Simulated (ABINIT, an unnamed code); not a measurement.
# CaCd2P2 (P-3m1): changed settings of a GW run in ABINIT

What do changed inputs do to GW on CaCd2P2 (P-3m1)?

Main program and level: ABINIT 10.8.3; LDA and many-body steps on it, plane waves.

### 1. The structure

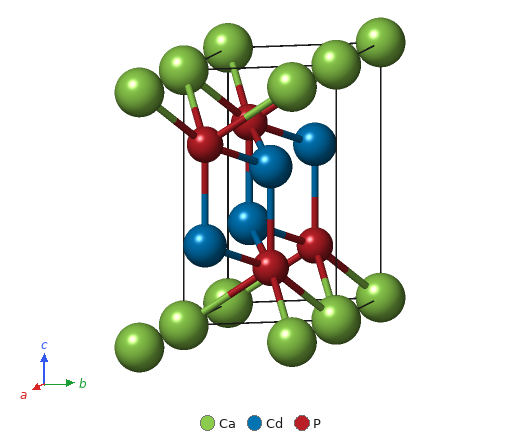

The starting structure, seen slightly off an axis (calcium green, cadmium blue, phosphorus red). 2×1×1 cells are drawn. Bonds to atoms that aren't drawn are left out. Some periodic images of atoms are drawn too.

Coordinates:

```cif
data_structure
_symmetry_space_group_name_H-M 'P 1'
_symmetry_Int_Tables_number 1
_cell_length_a 4.2770
_cell_length_b 4.2770
_cell_length_c 7.0310
_cell_angle_alpha 90.000
_cell_angle_beta 90.000
_cell_angle_gamma 120.000
_cell_volume 111.38
loop_
_atom_site_label
_atom_site_type_symbol
_atom_site_fract_x
_atom_site_fract_y
_atom_site_fract_z
_atom_site_occupancy
Ca1 Ca 0.00000 0.00000 0.00000 1
Cd2 Cd 0.33333 0.66667 0.63690 1
Cd3 Cd 0.66667 0.33333 0.36310 1
P4 P 0.33333 0.66667 0.24050 1
P5 P 0.66667 0.33333 0.75950 1
```

The cell and positions come from the Crystallography Open Database and are kept as given unless a step says otherwise.

### 2. Screening, 3×3×2 mesh, 165 bands, screening to 141.5 eV

This step: ABINIT 10.8.3; RPA screening on LDA, plane waves, norm-conserving pseudopotentials.

The RPA dielectric matrix is built and inverted for each q.

Input file run.abi:

```
acell 3*1.0 Angstrom
rprim 
  4.277000000008 -0.000000000002 0.000000000000
  -2.138500000002 3.703990651994 0.000000000000
  0.000000000000 0.000000000000 7.031000000000
ntypat 3
znucl 20 48 15
natom 5
typat 1 2 2 3 3
xred 
  0.000000000000 0.000000000000 0.000000000000
  0.333333333333 0.666666666667 0.636900000000
  0.666666666667 0.333333333333 0.363100000000
  0.333333333333 0.666666666667 0.240500000000
  0.666666666667 0.333333333333 0.759500000000
pp_dirpath "pseudos"
pseudos "Ca.upf, Cd.upf, P.upf"
ecut 47
ngkpt 3 3 2
nshiftk 1
shiftk 0 0 0
kptopt 1
chksymbreak 0
istwfk *1
occopt 1
irdwfk 1
optdriver 3
nband 165
ecuteps 5.2
inclvkb 2
awtr 1
symchi 1
indata_prefix "in"
outdata_prefix "out"
tmpdata_prefix "tmp"
```

Run with:

```sh
OMP_NUM_THREADS=1 mpirun -n 8 abinit run.abi > log
```

Output:

```text
.Version 10.8.3 of ABINIT. v10.8.2 released Aug 2026.

 Symmetries : space group P-3 m 1 (#164); Bravais hP (primitive hexag.)
[... echo of the input left out ...]
== DATASET  1 ==================================================================
-   mpi_nproc: 8, omp_nthreads: 1 (-1 if OMP is not activated)

--- !DatasetInfo
iteration_state: {dtset: 1, }
dimensions: {natom: 5, nkpt: 6, mband: 165, nsppol: 1, nspinor: 1, nspden: 1, mpw: 11634, }
cutoff_energies: {ecut:  47.0, pawecutdg:  -1.0, }
electrons: {nelect:   6.00000000E+01, charge:   0.00000000E+00, occopt:   1.00000000E+00, tsmear:   1.00000000E-02, }

 SCREENING: Calculation of the susceptibility and dielectric matrices

 Based on a program developped by R.W. Godby, V. Olevano, G. Onida, and L. Reining.
 Incorporated in ABINIT by V. Olevano, G.-M. Rignanese, and M. Torrent.
.Using double precision arithmetic ; gwpc =  8

[... cell and pseudopotentials left out ...]
--------------------------------------------------------------------------------

 ==== K-mesh for the wavefunctions ====
 Number of points in the irreducible wedge :     6
[... list of points left out ...]
 Together with 12 symmetry operations and time-reversal symmetry
 yields    18 points in the full Brillouin Zone.

 ==== Q-mesh for the screening function ====
 Number of points in the irreducible wedge :     6
[... list of points left out ...]
 Together with 12 symmetry operations and time-reversal symmetry
 yields    18 points in the full Brillouin Zone.

 setmesh: FFT mesh size selected  =    30x   30x   60
          total number of points  =        54000

 vcoul_init : cutoff-mode = AUXILIARY_FUNCTION
 q-points for optical limit:   1
     1)      0.000010    0.000020    0.000030

- screening: taking advantage of time-reversal symmetry
- Maximum band index for partially occupied states nbvw = 30
- Remaining bands to be divided among processors   nbcw = 135
- Number of bands treated by each node ~16

 Number of electrons calculated from density =   60.0000; Expected =   60.0000
 average of density, n =  0.079823
 r_s =    1.4408
 omega_plasma =   27.2533 [eV]

 calculating chi0 at frequencies [eV] :
  1    0.000000E+00    0.000000E+00
  2    0.000000E+00    2.725334E+01

--------------------------------------------------------------------------------
  q-point number  1        q = ( 0.000000, 0.000000, 0.000000) [r.l.u.]
--------------------------------------------------------------------------------
[... chi0 elements left out ...]
 For q-point:  0.000010 0.000020 0.000030
  dielectric constant =  50.4308
  dielectric constant without local fields =  54.3437

  Average fulfillment of the sum rule on Im[epsilon] for q-point    1 :     56.89  [%]
[... wings left out ...]
  q-point number  2        q = ( 0.333333, 0.000000, 0.000000) [r.l.u.]
--------------------------------------------------------------------------------
[... chi0 elements left out ...]
  Average fulfillment of the sum rule on Im[epsilon] for q-point    2 :     61.16  [%]

 [... 4 further q-points ...]
```

Run time: 58 s. Hardware: 8 MPI ranks of Arm Neoverse V2, shared host; peak memory 3.4 GiB.

This step gave:

- ε∞ with local fields, on this mesh, along the program's q direction: 50.43
- the same without local fields: 54.34
- plasma frequency: 27.25 eV
- plane waves in the screening matrix: 391

Local fields lower ε∞ by 7 %. On a Γ-centred mesh this coarse the value itself is usually too large, while a short band sum pulls it down.

### 3. Base

The self-energy is evaluated for the states that the input lists, and the levels follow from it, in one-shot runs by the linearised quasiparticle equation.

This step: G0W0 on LDA, plane waves, norm-conserving pseudopotentials.

run.abi: that of step 2 with these lines changed.

```diff
@@ -26,8 +26,15 @@
 irdwfk 1
-optdriver 3
+optdriver 4
 nband 165
+gwcalctyp 0
+ecutsigx 47
+symsigma 1
+nkptgw 1
+kptgw 
+  0.0000000000 0.0000000000 0.0000000000
+bdgw 
+  29 32
 ecuteps 5.2
-inclvkb 2
-awtr 1
-symchi 1
+irdscr 1
+ppmodel 1
 indata_prefix "in"
```

Output:

```text
.Version 10.8.3 of ABINIT. v10.8.2 released Aug 2026.

 Symmetries : space group P-3 m 1 (#164); Bravais hP (primitive hexag.)
[... echo of the input left out ...]
== DATASET  1 ==================================================================
-   mpi_nproc: 8, omp_nthreads: 1 (-1 if OMP is not activated)

--- !DatasetInfo
iteration_state: {dtset: 1, }
dimensions: {natom: 5, nkpt: 6, mband: 165, nsppol: 1, nspinor: 1, nspden: 1, mpw: 11634, }
cutoff_energies: {ecut:  47.0, pawecutdg:  -1.0, }
electrons: {nelect:   6.00000000E+01, charge:   0.00000000E+00, occopt:   1.00000000E+00, tsmear:   1.00000000E-02, }

 SIGMA: Calculation of the GW corrections

 Based on a program developped by R.W. Godby, V. Olevano, G. Onida, and L. Reining.
 Incorporated in ABINIT by V. Olevano, G.-M. Rignanese, and M. Torrent.
.Using double precision arithmetic ; gwpc =  8

[... cell and pseudopotentials left out ...]
--------------------------------------------------------------------------------

 ==== K-mesh for the wavefunctions ====
 Number of points in the irreducible wedge :     6
[... list of points left out ...]
 Together with 12 symmetry operations and time-reversal symmetry
 yields    18 points in the full Brillouin Zone.

 ==== Q-mesh for screening function ====
 Number of points in the irreducible wedge :     6
[... list of points left out ...]
 Together with 12 symmetry operations and time-reversal symmetry
 yields    18 points in the full Brillouin Zone.

 vcoul_init : cutoff-mode = AUXILIARY_FUNCTION
 q-points for optical limit:   1
     1)      0.000010    0.000020    0.000030
 setmesh: FFT mesh size selected  =    45x   45x   81
          total number of points  =       164025

 Number of electrons calculated from density =   60.0000; Expected =   60.0000
 average of density, n =  0.079823
 r_s =    1.4408
 omega_plasma =   27.2533 [eV]

 === KS Band Gaps ===
  >>>> For spin  1
   Minimum direct gap =   0.6845 [eV], located at k-point      :   0.0000  0.0000  0.0000
   Fundamental gap    =   0.6845 [eV], Top of valence bands at :   0.0000  0.0000  0.0000
                                       Bottom of conduction at :   0.0000  0.0000  0.0000
 SIGMA fundamental parameters:
 PLASMON POLE MODEL  1
 number of plane-waves for SigmaX                11585
 number of plane-waves for SigmaC and W            391
 number of plane-waves for wavefunctions         11585
 number of bands                                   165
 number of independent spin polarizations            1
 number of spinorial components                      1
 number of k-points in IBZ                           6
 number of q-points in IBZ                           6
 number of symmetry operations                      12
 number of k-points in BZ                           18
 number of q-points in BZ                           18
 number of frequencies for dSigma/dE                 9
 frequency step for dSigma/dE [eV]                0.25
 number of omega for Sigma on real axis              0
 max omega for Sigma on real axis  [eV]           0.00
 zcut for avoiding poles [eV]                     0.10

 EPSILON^-1 parameters (SCR file):
 dimension of the eps^-1 matrix on file            391
 dimension of the eps^-1 matrix used               391
 number of plane-waves for wavefunctions         11585
 number of bands                                   165
 number of q-points in IBZ                           6
 number of frequencies                               2
 number of real frequencies                          1
 number of imag frequencies                          1

 matrix elements of self-energy operator (all in [eV])

 Perturbative Calculation

--- !SelfEnergy_ee
iteration_state: {dtset: 1, }
kpoint     : [   0.000,    0.000,    0.000, ]
spin       : 1
KS_gap     :    0.685
QP_gap     :    1.385
Delta_QP_KS:    0.701
data: !SigmaeeData |
     Band     E0 <VxcDFT>   SigX SigC(E0)      Z dSigC/dE  Sig(E)    E-E0       E
       29   6.895 -13.235 -15.046   1.439   0.779  -0.283 -13.525  -0.289   6.606
       30   6.895 -13.235 -15.046   1.439   0.779  -0.283 -13.525  -0.289   6.606
       31   7.580 -11.052  -6.623  -3.910   0.794  -0.260 -10.641   0.411   7.991
       32   7.875 -12.604  -8.191  -3.658   0.794  -0.260 -12.004   0.600   8.476

== END DATASET(S) ==============================================================
================================================================================

 -outvars: echo values of variables after computation  --------
           etotal      0.0000000000E+00
            nband         165
             nkpt           6
          spgroup         164
 [... the other variables as echoed above ...]

 Calculation completed.
```

It took 7.2 s on 8 MPI ranks; peak memory 2.2 GiB.

Numbers from this step:

```
G0W0 gap on the points computed              : 1.385 eV
starting gap on the mesh                     : 0.6846 eV
k of the valence top                         : 0, 0, 0
k of the conduction bottom                   : 0, 0, 0
Z at the valence top                         : 0.779
Z at the conduction bottom                   : 0.794
least direct G0W0 gap on the computed points : 1.385 eV
```

The gap on the mesh goes from 0.68 eV to 1.38 eV, a correction of +0.70 eV.

### 4. Exchange cutoff

run.abi: that of step 3 with these lines changed.

```diff
@@ -29,3 +29,3 @@
 gwcalctyp 0
-ecutsigx 47
+ecutsigx 7
 symsigma 1
```

Output:

```text
.Version 10.8.3 of ABINIT. v10.8.2 released Aug 2026.

 Symmetries : space group P-3 m 1 (#164); Bravais hP (primitive hexag.)
[... echo of the input left out ...]
== DATASET  1 ==================================================================
-   mpi_nproc: 8, omp_nthreads: 1 (-1 if OMP is not activated)

--- !DatasetInfo
iteration_state: {dtset: 1, }
dimensions: {natom: 5, nkpt: 6, mband: 165, nsppol: 1, nspinor: 1, nspden: 1, mpw: 11634, }
cutoff_energies: {ecut:  47.0, pawecutdg:  -1.0, }
electrons: {nelect:   6.00000000E+01, charge:   0.00000000E+00, occopt:   1.00000000E+00, tsmear:   1.00000000E-02, }

 SIGMA: Calculation of the GW corrections

 Based on a program developped by R.W. Godby, V. Olevano, G. Onida, and L. Reining.
 Incorporated in ABINIT by V. Olevano, G.-M. Rignanese, and M. Torrent.
.Using double precision arithmetic ; gwpc =  8

[... cell and pseudopotentials left out ...]
--------------------------------------------------------------------------------

 ==== K-mesh for the wavefunctions ====
 Number of points in the irreducible wedge :     6
[... list of points left out ...]
 Together with 12 symmetry operations and time-reversal symmetry
 yields    18 points in the full Brillouin Zone.

 ==== Q-mesh for screening function ====
 Number of points in the irreducible wedge :     6
[... list of points left out ...]
 Together with 12 symmetry operations and time-reversal symmetry
 yields    18 points in the full Brillouin Zone.

 vcoul_init : cutoff-mode = AUXILIARY_FUNCTION
 q-points for optical limit:   1
     1)      0.000010    0.000020    0.000030
 setmesh: FFT mesh size selected  =    30x   30x   60
          total number of points  =        54000

 Number of electrons calculated from density =   60.0000; Expected =   60.0000
[...]
number of k-points in IBZ                           6
 number of q-points in IBZ                           6
 number of symmetry operations                      12
 number of k-points in BZ                           18
 number of q-points in BZ                           18
 number of frequencies for dSigma/dE                 9
 frequency step for dSigma/dE [eV]                0.25
 number of omega for Sigma on real axis              0
 max omega for Sigma on real axis  [eV]           0.00
 zcut for avoiding poles [eV]                     0.10

 EPSILON^-1 parameters (SCR file):
 dimension of the eps^-1 matrix on file            391
 dimension of the eps^-1 matrix used               391
 number of plane-waves for wavefunctions         11585
 number of bands                                   165
 number of q-points in IBZ                           6
 number of frequencies                               2
 number of real frequencies                          1
 number of imag frequencies                          1

 matrix elements of self-energy operator (all in [eV])

 Perturbative Calculation

--- !SelfEnergy_ee
iteration_state: {dtset: 1, }
kpoint     : [   0.000,    0.000,    0.000, ]
spin       : 1
KS_gap     :    0.685
QP_gap     :    1.197
Delta_QP_KS:    0.512
data: !SigmaeeData |
     Band     E0 <VxcDFT>   SigX SigC(E0)      Z dSigC/dE  Sig(E)    E-E0       E
       29   6.895 -13.235 -14.578   1.439   0.779  -0.283 -13.160   0.076   6.971
       30   6.895 -13.235 -14.578   1.439   0.779  -0.283 -13.160   0.076   6.971
       31   7.580 -11.052  -6.401  -3.910   0.794  -0.260 -10.464   0.588   8.168
       32   7.875 -12.604  -7.581  -3.658   0.794  -0.260 -11.520   1.084   8.960

== END DATASET(S) ==============================================================
================================================================================

 -outvars: echo values of variables after computation  --------
           etotal      0.0000000000E+00
            nband         165
             nkpt           6
          spgroup         164
 [... the other variables as echoed above ...]

 Calculation completed.
```

Elapsed: 7 s, on 8 MPI ranks; peak memory 2 GiB; 55 s of CPU time.

This step gave:

* G0W0 gap on the points computed: 1.197 eV
* starting gap on the mesh: 0.6846 eV
* k of the valence top: 0, 0, 0
* k of the conduction bottom: 0, 0, 0
* Z at the valence top: 0.779
* Z at the conduction bottom: 0.794
* least direct G0W0 gap on the computed points: 1.197 eV

### 5. Exchange cutoff of one hartree

run.abi: that of step 4 with these lines changed.

```diff
@@ -29,3 +29,3 @@
 gwcalctyp 0
-ecutsigx 7
+ecutsigx 1
 symsigma 1
```

Output:

```text
.Version 10.8.3 of ABINIT. v10.8.2 released Aug 2026.

 Symmetries : space group P-3 m 1 (#164); Bravais hP (primitive hexag.)
[... echo of the input left out ...]
== DATASET  1 ==================================================================
-   mpi_nproc: 8, omp_nthreads: 1 (-1 if OMP is not activated)

--- !DatasetInfo
iteration_state: {dtset: 1, }
dimensions: {natom: 5, nkpt: 6, mband: 165, nsppol: 1, nspinor: 1, nspden: 1, mpw: 11634, }
cutoff_energies: {ecut:  47.0, pawecutdg:  -1.0, }
electrons: {nelect:   6.00000000E+01, charge:   0.00000000E+00, occopt:   1.00000000E+00, tsmear:   1.00000000E-02, }

 SIGMA: Calculation of the GW corrections

 Based on a program developped by R.W. Godby, V. Olevano, G. Onida, and L. Reining.
 Incorporated in ABINIT by V. Olevano, G.-M. Rignanese, and M. Torrent.
.Using double precision arithmetic ; gwpc =  8

[... cell and pseudopotentials left out ...]
--------------------------------------------------------------------------------

 ==== K-mesh for the wavefunctions ====
 Number of points in the irreducible wedge :     6
[... list of points left out ...]
 Together with 12 symmetry operations and time-reversal symmetry
 yields    18 points in the full Brillouin Zone.

 ==== Q-mesh for screening function ====
 Number of points in the irreducible wedge :     6
[... list of points left out ...]
 Together with 12 symmetry operations and time-reversal symmetry
 yields    18 points in the full Brillouin Zone.

 vcoul_init : cutoff-mode = AUXILIARY_FUNCTION
 q-points for optical limit:   1
     1)      0.000010    0.000020    0.000030
 setmesh: FFT mesh size selected  =    25x   25x   48
          total number of points  =        30000

 Number of electrons calculated from density =   60.0000; Expected =   60.0000
[...]
number of k-points in IBZ                           6
 number of q-points in IBZ                           6
 number of symmetry operations                      12
 number of k-points in BZ                           18
 number of q-points in BZ                           18
 number of frequencies for dSigma/dE                 9
 frequency step for dSigma/dE [eV]                0.25
 number of omega for Sigma on real axis              0
 max omega for Sigma on real axis  [eV]           0.00
 zcut for avoiding poles [eV]                     0.10

 EPSILON^-1 parameters (SCR file):
 dimension of the eps^-1 matrix on file            391
 dimension of the eps^-1 matrix used                35
 number of plane-waves for wavefunctions         11585
 number of bands                                   165
 number of q-points in IBZ                           6
 number of frequencies                               2
 number of real frequencies                          1
 number of imag frequencies                          1

 matrix elements of self-energy operator (all in [eV])

 Perturbative Calculation

--- !SelfEnergy_ee
iteration_state: {dtset: 1, }
kpoint     : [   0.000,    0.000,    0.000, ]
spin       : 1
KS_gap     :    0.685
QP_gap     :    0.460
Delta_QP_KS:   -0.225
data: !SigmaeeData |
     Band     E0 <VxcDFT>   SigX SigC(E0)      Z dSigC/dE  Sig(E)    E-E0       E
       29   6.895 -13.235 -11.792   1.898   0.800  -0.250 -10.562   2.673   9.568
       30   6.895 -13.235 -11.792   1.898   0.800  -0.250 -10.562   2.673   9.568
       31   7.580 -11.052  -4.396  -3.630   0.809  -0.236  -8.604   2.448  10.028
       32   7.875 -12.604  -4.978  -3.386   0.808  -0.238  -9.178   3.426  11.302

== END DATASET(S) ==============================================================
================================================================================

 -outvars: echo values of variables after computation  --------
           etotal      0.0000000000E+00
            nband         165
             nkpt           6
          spgroup         164
 [... the other variables as echoed above ...]

 Calculation completed.
```

Wall time 3.8 s (8 MPI ranks); peak memory 0.89 GiB.

The run ended normally, though the input holds a fault or crude settings.

The fault put into this input: exchange cutoff of one hartree. It printed a gap of 0.46 eV, an artefact of the input.

### 6. The runs together

Times are wall times on 8 MPI ranks of Arm Neoverse V2, shared host, good to a factor of about two. A run's time includes the screening step that it read.

| run | mesh | bands | screening cutoff (eV) | DFT gap (eV) | gap on the mesh (eV) | direct (eV) | ε∞ used | time |
| --- | --- | --- | --- | --- | --- | --- | --- | --- |
| base | 3×3×2 | 165 | 141.5 | 0.685 | 1.385 | 1.385 | 50.43 | 66 s |
| exchange cutoff | 3×3×2 | 165 | 141.5 | 0.685 | 1.197 | 1.197 | 50.43 | 65 s |

### 7. Outcome

| Quantity | Value |
| --- | --- |
| base | 1.385 eV |
| exchange cutoff | 1.197 eV |
| known limits | not at the basis limit; mesh may overstate the screening; no spin-orbit coupling; coarse k mesh |

Exchange cutoff: −0.188 eV against base (keys changed: ecutsigx). Bands and cutoff are finite, so the gap is not at the basis limit. The miss can reach some tenths of an eV and take either sign; the mesh is an error of its own. In the G0W0 runs levels were corrected at 1 k point alone, so a gap called «on the mesh» is the least over those, and an edge elsewhere would be missed. The 3×3×2 mesh is coarse for this cell, which bears on the long-range parts of exchange and screening. For the LDA start: The RPA ε∞ on this mesh reaches over 25; with a narrow direct gap a coarse mesh can overstate it, and the correction is then too small. The many-body steps are scalar-relativistic: spin-orbit coupling is not in them.

[Paths, hosts, dates, memory and timing lines, banners, echoed tables and standing remarks are left out of the program output.]

[Logs are printed without paths, hosts, clocks, repeated set-up lines and the standing remarks that a program may print on its own settings, such as how far it seeks lower states.]

[Runs of the session that timed out or met a known fault of the program may be left out.]

[Hosts, paths, dates, database ids (printed as entryN), source tags and the programs' standing remarks are cut or masked in the printed files.]

[G0W0 gaps are taken among the corrected bands and points alone; a level outside them can change the order at an edge.]

[Where the unnamed code stands beside ABINIT at settings called matched, ABINIT's density can come from a denser mesh and the files from another edition; pairs whose starting gaps differed by over 0.03 eV were left out, so agreement reads better than it is.]
